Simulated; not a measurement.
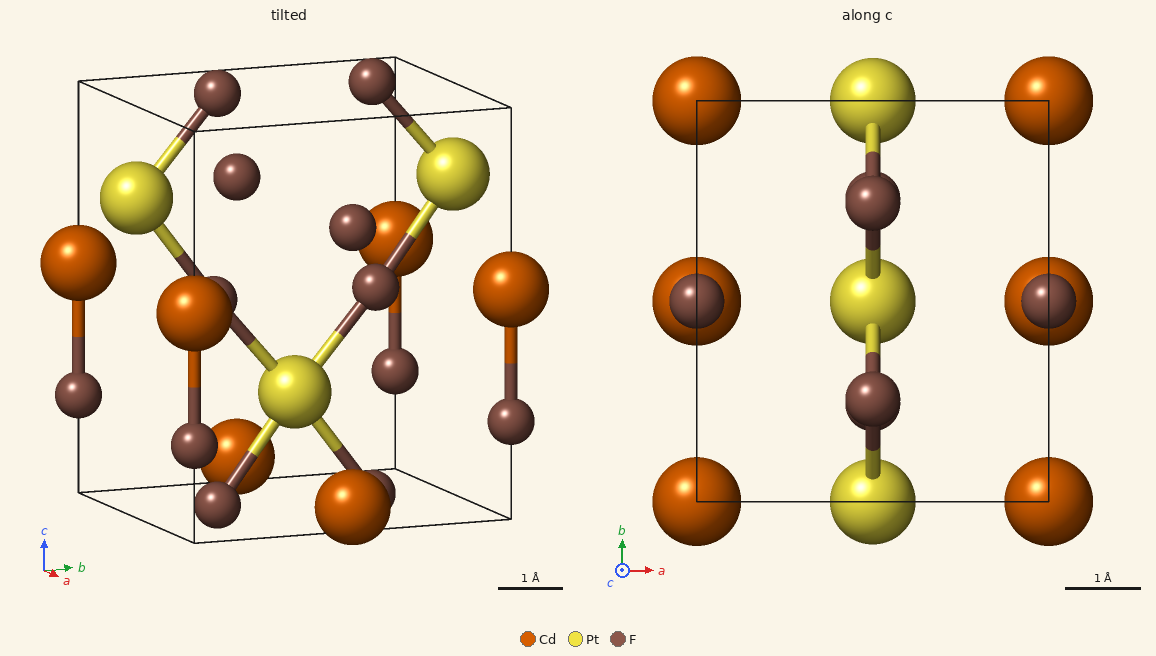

Crystal structure, ball-and-stick style, seen slightly off an axis and along the c axis. The wireframe shows the conventional unit cell. Cell: a = 4.71 Å, b = 5.36 Å, c = 6.54 Å, α = 90.00°, β = 90.00°, γ = 90.00°.

The cell started as a structure type filled with these elements by a generator (whether the compound takes this form wasn't checked). Earlier steps of the study may have refined or changed the cell and positions. A calculation with the program used it as input.

Q: Summary of the structure:

A: The material is CdPtF3. The structure has Amm2 (No. 38) symmetry and a base-centred orthorhombic lattice. The cell has 10 atoms, namely 2 Cd, 2 Pt, 6 F. Each Cd has one F at about 2.1 Å. Around each Pt lie four F in a distorted square planar arrangement at about 2.1 to 2.2 Å. F takes two kinds of site: 4e with two Pt in a linear arrangement at about 2.1 to 2.2 Å; 2a with one Cd at about 2.1 Å. Not all metal-metal contacts are counted.

Theory: DFT PBE, scalar-relativistic, plane waves, PAW. Numerical settings: a cutoff energy of 420 eV, k-points about 0.17 Å⁻¹ apart, Gaussian smearing of 0.1 eV, no spin polarisation.

Q: What does the calculation say: metal or gapped?

A: A metal: bands cross the Fermi level.

Q: How charged are the atoms, by the Bader scheme?

A: Cd +1.18 e; Pt +0.74 e; F -0.72 to -0.60 e.

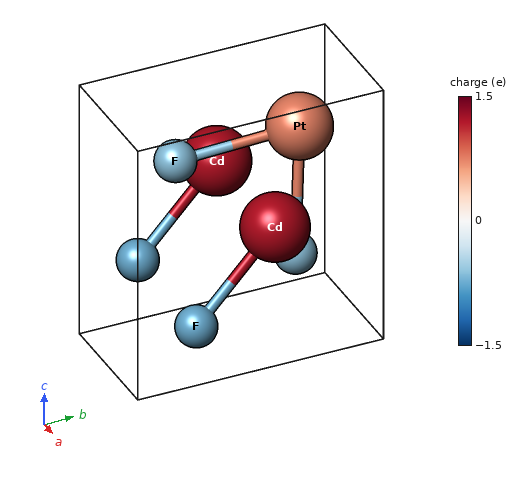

The atoms coloured by those charges. The run's cell of 5 atoms is drawn, so axes and origin can differ from the first picture.

Q: Is the structure relaxed at this level of theory?

A: Yes. All forces vanish to within 0.01 eV/Å. The pressure is 0.0 GPa, close to zero.

The PBE single point behind this (5 atoms in its input) needed 1.9 min (wall time) on one thread of Intel Xeon 6975P-C (Granite Rapids), with a peak memory of 0.88 GiB. Launch command: `dft run input.yaml --threads 1 --pin off --max-ram 2560MiB --backend cpu --events-out ev --progress --plain --runs-dir out`. The host was shared with other jobs. The program was a development build.
